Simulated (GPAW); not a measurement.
Consider ZrSi (Cmcm).

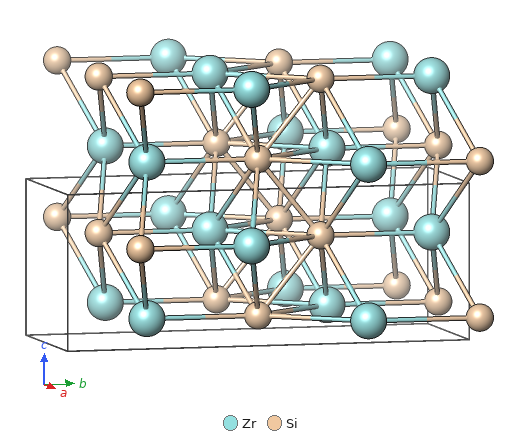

The structure (zirconium light teal, silicon light orange). 2×1×2 conventional cells are drawn. Some periodic images of atoms are drawn too.

```xyz
4
Lattice="1.8820 -4.9585 0.0000 1.8820 4.9585 0.0000 0.0000 0.0000 3.7480" Properties=species:S:1:pos:R:3 pbc="T T T"
Zr    1.8820   -1.4439    0.9370
Zr    1.8820    1.4439    2.8110
Si    1.8820   -4.1889    0.9370
Si    1.8820    4.1889    2.8110
```

Absorber: atom 1, with 5 Si at 2.74 Å and 2 Si at 2.91 Å (7-fold, site symmetry m2m). Method: GPAW, LDA, excited-electron core hole (neutral cell), 16-atom cell with 6.5 Å between holes, 3×3×3 k points, dipole transitions, Gaussian full width 1.57 eV up to 4 eV, rising linearly to 3.5 eV at 25 eV.

Question: Where do the maxima of the Zr L₃ edge fall?

Main maxima up to 30 eV above the zero (height): 1.8 eV (3.08) and 19.8 eV (0.55). At an L edge the dipole rule selects empty d (and weakly s) states on the absorber, and the strong line at the onset measures the empty part of its d band. 

The Zr L₃ spectrum (energy from the lowest empty level; intensity scaled to a mean of 1 over the first 20 eV; polarised curves are means over the symmetry-equivalent atoms):

```csv
E (eV),isotropic,ε ∥ x,ε ∥ y,ε ∥ z
-2.0,0.00,0.00,0.00,0.00
-0.5,0.52,0.49,0.55,0.51
1.0,2.60,2.56,2.59,2.65
2.5,2.61,2.63,2.45,2.74
4.0,1.62,1.70,1.65,1.51
5.5,1.11,1.06,1.15,1.11
7.0,0.78,0.74,0.77,0.82
8.5,0.67,0.67,0.76,0.58
10.0,0.60,0.63,0.61,0.58
11.5,0.54,0.55,0.50,0.56
13.0,0.57,0.61,0.49,0.63
14.5,0.54,0.53,0.52,0.56
16.0,0.47,0.45,0.50,0.46
17.5,0.48,0.45,0.51,0.47
19.0,0.54,0.52,0.55,0.54
20.5,0.54,0.54,0.54,0.55
22.0,0.48,0.49,0.49,0.46
23.5,0.44,0.45,0.46,0.41
25.0,0.43,0.43,0.42,0.42
26.5,0.43,0.43,0.41,0.44
28.0,0.44,0.44,0.43,0.44
29.5,0.48,0.48,0.48,0.47
31.0,0.54,0.54,0.55,0.54
```

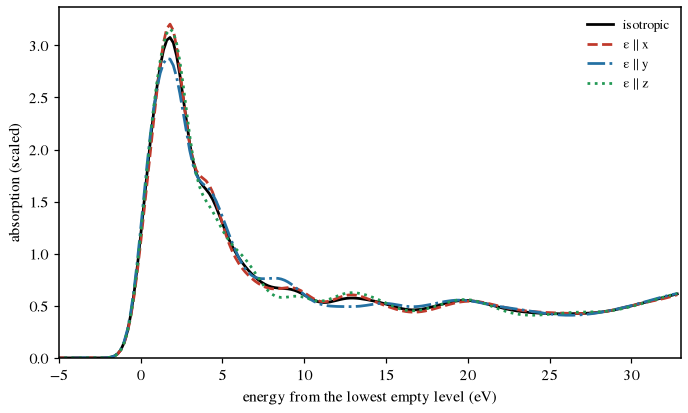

The Zr L₃ edge.

Only the L₃ part is meant: spin–orbit coupling of the core level isn't computed and the L₂ copy isn't added. The script folds with a Gaussian, whereas the core hole's own line is a Lorentzian, so the onset is too steep and the first peak too high. The mesh is coarse (0.35 Å⁻¹ between points), so small maxima may be mesh ripples. The structure is a published determination, not relaxed.

Run times and hardware (GPAW, LDA, ZrSi, cutoff 430 eV), all on 4 MPI ranks of Intel Xeon 6975P-C (Granite Rapids), shared host:

| run | atoms | k-mesh | spectrum's k-mesh | empty bands | core hole | wall time |
| --- | --- | --- | --- | --- | --- | --- |
| SCF | 4 | 7×7×7 | – | – | – | 17 s |
| core-level spectrum | 16 | 3×3×3 | 3×3×3 | 209 | XCH | 1.9 min |

[Banner, clock and machine lines of the logs are left out without a mark of their own.]

[Logs are printed without paths, hosts, clocks, repeated set-up lines and the standing remarks that a program may print on its own settings, such as how far it seeks lower states.]

[Hosts, paths, dates, database ids (printed as entryN), source tags and the programs' standing remarks are cut or masked in the printed files.]

[Lists of maxima count a maximum above −3 eV only where it reaches 4 % of the highest in the window and stands out from its surroundings by 2 % of it (1.5 % where it reaches 55 %); shoulders and weaker maxima are passed over, and of the rest the first, up to two pre-edge ones and the few strongest are named.]
